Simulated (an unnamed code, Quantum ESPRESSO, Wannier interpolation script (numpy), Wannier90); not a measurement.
# CrO2: intrinsic Hall effects, part 2 of 3

How large a transverse current does the Berry curvature of CrO2 drive, and how does it follow the filling?

Quantum ESPRESSO and Wannier90; PBE, plane waves, spinors with spin–orbit coupling; Wannier interpolation.

So far. Step 2 (SCF on spinors): The run ends ferromagnetic, in the typed pattern.

### 6. Wannier90

Level of this step: PBE plane-wave DFT on spinors with spin-orbit coupling, PseudoDojo norm-conserving fully relativistic potentials; Wannier functions (Wannier90).

The subspace is chosen for smoothness across the zone with the frozen states kept; with no localisation steps the functions are the projections of the trial orbitals on that subspace.

File w.win:

```
num_wann = 56
num_bands = 86
exclude_bands = 1-16
dis_win_max = 36.06
dis_froz_max = 12.86
dis_num_iter = 40
dis_conv_tol = 1e-7
dis_mix_ratio = 0.8
num_iter = 0
conv_tol = 1e-6
conv_window = 4
num_print_cycles = 50
guiding_centres = true
spinors = true
spn_formatted = true
write_u_matrices = true
begin projections
f=0.000000,0.000000,0.000000:s;d
f=0.500000,0.500000,0.500000:s;d
f=0.301000,0.301000,0.000000:s;p
f=0.199000,0.801000,0.500000:s;p
f=0.699000,0.699000,0.000000:s;p
f=0.801000,0.199000,0.500000:s;p
end projections
begin unit_cell_cart
ang
 4.42100000 0.00000000 0.00000000
 0.00000000 4.42100000 0.00000000
 0.00000000 0.00000000 2.91700000
end unit_cell_cart
begin atoms_frac
Cr 0.00000000 0.00000000 0.00000000
Cr 0.50000000 0.50000000 0.50000000
O 0.30100000 0.30100000 0.00000000
O 0.19900000 0.80100000 0.50000000
O 0.69900000 0.69900000 0.00000000
O 0.80100000 0.19900000 0.50000000
end atoms_frac
mp_grid = 3 3 4
begin kpoints
 0.0000000000 0.0000000000 0.0000000000
 0.0000000000 0.0000000000 0.2500000000
 0.0000000000 0.0000000000 0.5000000000
 ... (the rest of the uniform mesh)
end kpoints
```

Started as:

```sh
> OMP_NUM_THREADS=1 mpirun -n 8 wannier90.x w > wannier90.out
```

What it wrote:

```text
[excerpt: banners, tables of k-points and intermediate centres left out]
                                    SYSTEM
                                    ------
                              Lattice Vectors (Ang)
                    a_1     4.421000   0.000000   0.000000
                    a_2     0.000000   4.421000   0.000000
                    a_3     0.000000   0.000000   2.917000
                   Unit Cell Volume:      57.01347  (Ang^3)
                        Reciprocal-Space Vectors (Ang^-1)
                    b_1     1.421214   0.000000   0.000000
                    b_2     0.000000   1.421214   0.000000
                    b_3     0.000000   0.000000   2.153989
 *----------------------------------------------------------------------------*
 |   Site       Fractional Coordinate          Cartesian Coordinate (Ang)     |
 +----------------------------------------------------------------------------+
 | cr   1   0.00000   0.00000   0.00000   |    0.00000   0.00000   0.00000    |
 | cr   2   0.50000   0.50000   0.50000   |    2.21050   2.21050   1.45850    |
 | o    1   0.30100   0.30100   0.00000   |    1.33072   1.33072   0.00000    |
 | o    2   0.19900   0.80100   0.50000   |    0.87978   3.54122   1.45850    |
 | o    3   0.69900   0.69900   0.00000   |    3.09028   3.09028   0.00000    |
 | o    4   0.80100   0.19900   0.50000   |    3.54122   0.87978   1.45850    |
 *----------------------------------------------------------------------------*
                                ------------
                                K-POINT GRID
                                ------------
             Grid size =  3 x  3 x  4      Total points =   36
[... cut ...]
  WF centre and spread   24  (  2.210500,  2.210500,  1.458500 )     0.53507531
  WF centre and spread   25  (  1.333429,  1.333429,  0.000000 )     0.53881856
  WF centre and spread   26  (  1.333159,  1.333159, -0.000000 )     0.53529111
  WF centre and spread   27  (  1.329432,  1.329432, -0.000000 )     0.61203000
  WF centre and spread   28  (  1.327073,  1.327073, -0.000000 )     0.60046693
  WF centre and spread   29  (  1.333319,  1.334309, -0.000000 )     0.63195790
  WF centre and spread   30  (  1.333877,  1.335294,  0.000000 )     0.61355165
  WF centre and spread   31  (  1.334309,  1.333319,  0.000000 )     0.63195790
  WF centre and spread   32  (  1.335294,  1.333877, -0.000000 )     0.61355165
  WF centre and spread   33  (  0.877071,  3.543929,  1.458500 )     0.53882070
  WF centre and spread   34  (  0.877341,  3.543659,  1.458500 )     0.53529339
  WF centre and spread   35  (  0.881068,  3.539932,  1.458500 )     0.61202992
  WF centre and spread   36  (  0.883427,  3.537573,  1.458500 )     0.60046643
  WF centre and spread   37  (  0.877181,  3.544809,  1.458500 )     0.63197195
  WF centre and spread   38  (  0.876622,  3.545794,  1.458500 )     0.61356227
  WF centre and spread   39  (  0.876191,  3.543819,  1.458500 )     0.63197195
  WF centre and spread   40  (  0.875206,  3.544378,  1.458500 )     0.61356227
  WF centre and spread   41  (  3.087571,  3.087571,  0.000000 )     0.53881856
  WF centre and spread   42  (  3.087841,  3.087841, -0.000000 )     0.53529110
  WF centre and spread   43  (  3.091568,  3.091568, -0.000000 )     0.61202999
  WF centre and spread   44  (  3.093927,  3.093927, -0.000000 )     0.60046693
  WF centre and spread   45  (  3.087681,  3.086691, -0.000000 )     0.63195790
  WF centre and spread   46  (  3.087123,  3.085706,  0.000000 )     0.61355165
  WF centre and spread   47  (  3.086691,  3.087681,  0.000000 )     0.63195790
  WF centre and spread   48  (  3.085706,  3.087123, -0.000000 )     0.61355165
  WF centre and spread   49  (  3.543929,  0.877071,  1.458500 )     0.53882070
  WF centre and spread   50  (  3.543659,  0.877341,  1.458500 )     0.53529339
  WF centre and spread   51  (  3.539932,  0.881068,  1.458500 )     0.61202991
  WF centre and spread   52  (  3.537573,  0.883427,  1.458500 )     0.60046643
  WF centre and spread   53  (  3.543819,  0.876191,  1.458500 )     0.63197195
  WF centre and spread   54  (  3.544378,  0.875206,  1.458500 )     0.61356227
  WF centre and spread   55  (  3.544809,  0.877181,  1.458500 )     0.63197195
  WF centre and spread   56  (  3.545794,  0.876622,  1.458500 )     0.61356227
  Sum of centres and spreads ( 97.262000, 97.262000, 40.838000 )    37.64120772
         Spreads (Ang^2)       Omega I      =    28.641691904
        ================       Omega D      =     0.001562393
                               Omega OD     =     8.997953530
    Final Spread (Ang^2)       Omega Total  =    37.641207827
 Writing checkpoint file w.chk... done
 *---------------------------------------------------------------------------*
 |                               PLOTTING                                    |
 *---------------------------------------------------------------------------*
 *===========================================================================*
 *===========================================================================*
 All done: wannier90 exiting
```

Read from the output:

```
gauge-invariant spread : 28.64 Å²
diagonal spread        : 0.001562 Å²
off-diagonal spread    : 8.998 Å²
total spread           : 37.64 Å²
```

### 7. Check of the interpolation

Before any sum the model is held against the path.

File w.win:

```
(the same file with)
geninterp = true
```

Started as:

```sh
> OMP_NUM_THREADS=1 postw90.x w > geninterp.out
```

What it wrote:

```text
[excerpt: banners, tables of k-points and intermediate centres left out]
                                    SYSTEM
                                    ------
                              Lattice Vectors (Ang)
                    a_1     4.421000   0.000000   0.000000
                    a_2     0.000000   4.421000   0.000000
                    a_3     0.000000   0.000000   2.917000
                   Unit Cell Volume:      57.01347  (Ang^3)
                        Reciprocal-Space Vectors (Ang^-1)
                    b_1     1.421214   0.000000   0.000000
                    b_2     0.000000   1.421214   0.000000
                    b_3     0.000000   0.000000   2.153989
 *----------------------------------------------------------------------------*
 |   Site       Fractional Coordinate          Cartesian Coordinate (Ang)     |
 +----------------------------------------------------------------------------+
 | cr   1   0.00000   0.00000   0.00000   |    0.00000   0.00000   0.00000    |
 | cr   2   0.50000   0.50000   0.50000   |    2.21050   2.21050   1.45850    |
 | o    1   0.30100   0.30100   0.00000   |    1.33072   1.33072   0.00000    |
 | o    2   0.19900   0.80100   0.50000   |    0.87978   3.54122   1.45850    |
 | o    3   0.69900   0.69900   0.00000   |    3.09028   3.09028   0.00000    |
 | o    4   0.80100   0.19900   0.50000   |    3.54122   0.87978   1.45850    |
 *----------------------------------------------------------------------------*
 *-------------------------------- POSTW90 -----------------------------------*
 |  Number of Wannier Functions               :                56             |
 |  Number of electrons per state             :                 1             |
 |  Scissor shift applied to conduction bands :             0.000             |
[... cut ...]
 *----------------------------------------------------------------------------*
 *----------------------------------------------------------------------------*
 *------------------------Generic Band Interpolation--------------------------*
 |  Compute Properties at given k-points      :                 T             |
 |  Calculate band gradients                  :                 F             |
 |  Write data into a single file             :                 T             |
 *----------------------------------------------------------------------------*
 *---------------------------------- K-MESH ----------------------------------*
 +----------------------------------------------------------------------------+
 |                    Distance to Nearest-Neighbour Shells                    |
 |                    ------------------------------------                    |
 |          Shell             Distance (Ang^-1)          Multiplicity         |
 |          -----             -----------------          ------------         |
 +----------------------------------------------------------------------------+
 | The b-vectors are chosen automatically                                     |
 | The following shells are used:                       1,  2                 |
 +----------------------------------------------------------------------------+
 |                        Shell   # Nearest-Neighbours                        |
 |                        -----   --------------------                        |
 |                          1               4                                 |
 |                          2               2                                 |
 +----------------------------------------------------------------------------+
 | Completeness relation is fully satisfied [Eq. (B1), PRB 56, 12847 (1997)]  |
 +----------------------------------------------------------------------------+
 |                  b_k Vectors (Ang^-1) and Weights (Ang^2)                  |
 |                  ----------------------------------------                  |
 |            No.         b_k(x)      b_k(y)      b_k(z)        w_b           |
 |            ---        --------------------------------     --------        |
 +----------------------------------------------------------------------------+
 |                           b_k Directions (Ang^-1)                          |
 |                           -----------------------                          |
 |            No.           x           y           z                         |
 |            ---        --------------------------------                     |
 +----------------------------------------------------------------------------+
 Reading restart information from file w.chk :
 written on   at 01:02:29 ... done
 *---------------------------------------------------------------------------*
 |                      Generic Band Interpolation routines                  |
 *---------------------------------------------------------------------------*
 |                                All done.                                  |
 *---------------------------------------------------------------------------*
 *===========================================================================*
 *===========================================================================*
 All done: postw90 exiting
[key lines of the parts left out:]
|  Fermi energy (eV)                         :             0.000             |
```

Wannier model against the run's bands. The electronic bands at the labelled points (eV, zero at the Fermi level; # counts the bands kept):

```csv
point,#23,#24,#25,#26,#27,#28,#29,#30
Γ,-1.21,-1.19,-1.17,-0.94,-0.61,1.09,1.17,1.20
X,-0.86,-0.86,-0.30,-0.30,0.34,0.34,1.79,1.79
M,-1.56,-1.56,-1.15,-1.15,0.92,0.92,1.15,1.15
Γ,-1.21,-1.19,-1.17,-0.94,-0.61,1.09,1.17,1.20
Z,-0.71,-0.71,0.04,0.04,0.73,0.73,1.86,1.86
R,-1.47,-1.47,-0.71,-0.71,0.87,0.87,0.94,0.94
```

The same for DFT:

```csv
point,#23,#24,#25,#26,#27,#28,#29,#30
Γ,-1.21,-1.19,-1.17,-0.94,-0.61,1.09,1.17,1.20
X,-0.86,-0.86,-0.31,-0.31,0.34,0.34,1.79,1.79
M,-1.56,-1.56,-1.15,-1.15,0.91,0.91,1.16,1.16
Γ,-1.21,-1.19,-1.17,-0.94,-0.61,1.09,1.17,1.20
Z,-0.71,-0.71,0.04,0.04,0.73,0.73,1.86,1.86
R,-1.46,-1.46,-0.71,-0.71,0.88,0.88,0.94,0.94
```

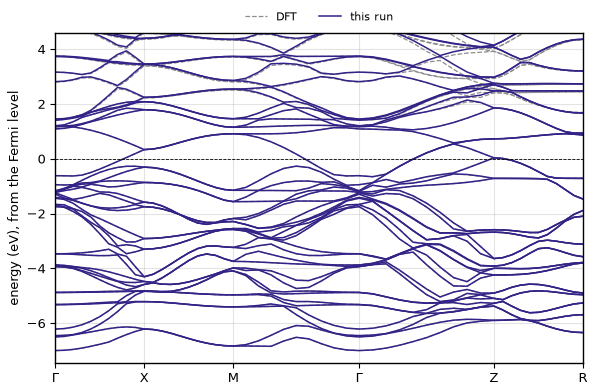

Electronic bands along the path; dashed: DFT.

Read from the output:

```
miss along the path near the Fermi energy, r.m.s.  : 0.0023 eV
miss along the path near the Fermi energy, largest : 0.0196 eV
```

### 8. Hall conductivity by postw90

postw90 sums the same curvature point by point at zero temperature, here on a coarse mesh as a check of size and sign.

File w.win:

```
(the same file with)
berry = true
berry_task = ahc
berry_kmesh = 18 18 24
berry_curv_adpt_kmesh = 5
berry_curv_adpt_kmesh_thresh = 100
fermi_energy_min = 9.8560
fermi_energy_max = 11.8560
fermi_energy_step = 0.1
```

Started as:

```sh
> OMP_NUM_THREADS=1 mpirun -n 8 postw90.x w > ahc.out
```

What it wrote:

```text
[excerpt: banners, tables of k-points and intermediate centres left out]
                                    SYSTEM
                                    ------
                              Lattice Vectors (Ang)
                    a_1     4.421000   0.000000   0.000000
                    a_2     0.000000   4.421000   0.000000
                    a_3     0.000000   0.000000   2.917000
                   Unit Cell Volume:      57.01347  (Ang^3)
                        Reciprocal-Space Vectors (Ang^-1)
                    b_1     1.421214   0.000000   0.000000
                    b_2     0.000000   1.421214   0.000000
                    b_3     0.000000   0.000000   2.153989
 *----------------------------------------------------------------------------*
 |   Site       Fractional Coordinate          Cartesian Coordinate (Ang)     |
 +----------------------------------------------------------------------------+
 | cr   1   0.00000   0.00000   0.00000   |    0.00000   0.00000   0.00000    |
 | cr   2   0.50000   0.50000   0.50000   |    2.21050   2.21050   1.45850    |
 | o    1   0.30100   0.30100   0.00000   |    1.33072   1.33072   0.00000    |
 | o    2   0.19900   0.80100   0.50000   |    0.87978   3.54122   1.45850    |
 | o    3   0.69900   0.69900   0.00000   |    3.09028   3.09028   0.00000    |
 | o    4   0.80100   0.19900   0.50000   |    3.54122   0.87978   1.45850    |
 *----------------------------------------------------------------------------*
 *-------------------------------- POSTW90 -----------------------------------*
 |  Number of Wannier Functions               :                56             |
 |  Number of electrons per state             :                 1             |
 |  Scissor shift applied to conduction bands :             0.000             |
[... cut ...]
 ==========     0.0000    -0.0000    36.9382
 Fermi energy (ev):   10.8560
  Points triggering refinement:    0( 0.00%)
 AHC (S/cm)       x          y          z
 ==========     0.0000    -0.0000    16.8454
 Fermi energy (ev):   10.9560
  Points triggering refinement:   12( 0.15%)
 AHC (S/cm)       x          y          z
 ==========    -0.0059    -0.0005    10.4324
 Fermi energy (ev):   11.0560
  Points triggering refinement:    0( 0.00%)
 AHC (S/cm)       x          y          z
 ==========     0.0000    -0.0000    20.6754
 Fermi energy (ev):   11.1560
  Points triggering refinement:    0( 0.00%)
 AHC (S/cm)       x          y          z
 ==========     0.0000    -0.0000    10.5354
 Fermi energy (ev):   11.2560
  Points triggering refinement:    0( 0.00%)
 AHC (S/cm)       x          y          z
 ==========     0.0000    -0.0000     9.2162
 Fermi energy (ev):   11.3560
  Points triggering refinement:    0( 0.00%)
 AHC (S/cm)       x          y          z
 ==========     0.0000    -0.0000     7.8665
 Fermi energy (ev):   11.4560
  Points triggering refinement:    0( 0.00%)
 AHC (S/cm)       x          y          z
 ==========     0.0000    -0.0000     8.3140
 Fermi energy (ev):   11.5560
  Points triggering refinement:    0( 0.00%)
 AHC (S/cm)       x          y          z
 ==========     0.0000    -0.0000     8.7290
 Fermi energy (ev):   11.6560
  Points triggering refinement:    0( 0.00%)
 AHC (S/cm)       x          y          z
 ==========    -0.0000    -0.0000     2.8428
 Fermi energy (ev):   11.7560
  Points triggering refinement:    8( 0.10%)
 AHC (S/cm)       x          y          z
 ==========    -0.0000    -0.0000    -2.1187
 Fermi energy (ev):   11.8560
  Points triggering refinement:    0( 0.00%)
 AHC (S/cm)       x          y          z
 ==========     0.0000    -0.0000     0.1566
 *===========================================================================*
 *===========================================================================*
 All done: postw90 exiting
```

T = 0 K, mesh [18, 18, 24]. Anomalous Hall conductivity, xy against shift of the Fermi energy, zero at the Fermi energy typed for the model:

```csv
shift of the Fermi energy (eV),"anomalous Hall conductivity, xy (S/cm)"
-1.000,-25.5
-0.900,-79
-0.800,-1.9
-0.700,-37.5
-0.600,258
-0.500,425
-0.400,322
-0.300,290
-0.200,118
-0.100,36.9
0.000,16.8
0.100,10.4
0.200,20.7
0.300,10.5
0.400,9.2
0.500,7.9
0.600,8.3
0.700,8.7
0.800,2.8
0.900,-2.1
1.000,0.2
```

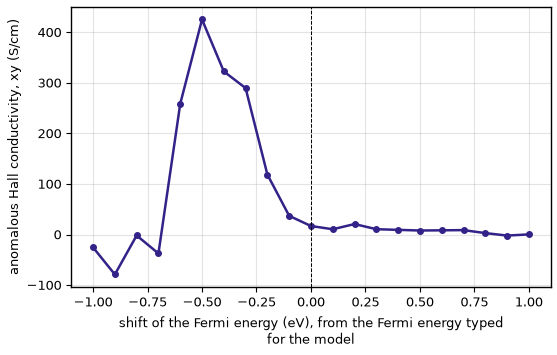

Anomalous Hall conductivity, xy against shift of the Fermi energy.

The scan is centred on the Fermi energy typed for the model. At zero temperature and on this coarse mesh it is a rough check: at zero shift it gives (0, 0, 17) S/cm, and the dense sum at 300 K, made further on, gives (0, 0, 26) at a Fermi energy moved by -18 meV.

[end of part 2 of 3]

[Logs and program files are shortened in this print: banners, set-up blocks, solver, clock and traceback lines can be left out without a mark of their own.]

[Logs are printed without paths, hosts, clocks, repeated set-up lines and the standing remarks that a program may print on its own settings, such as how far it seeks lower states.]

[Hosts, paths, dates, database ids (printed as entryN), source tags and the programs' standing remarks are cut or masked in the printed files.]

[Where a cell is said to come from a database of computed structures, the database is the Materials Project.]

[Lattice constants of own cells that a recipe calls measured were typed without a cited source.]

[This study's Quantum ESPRESSO runs used version 7.5.]
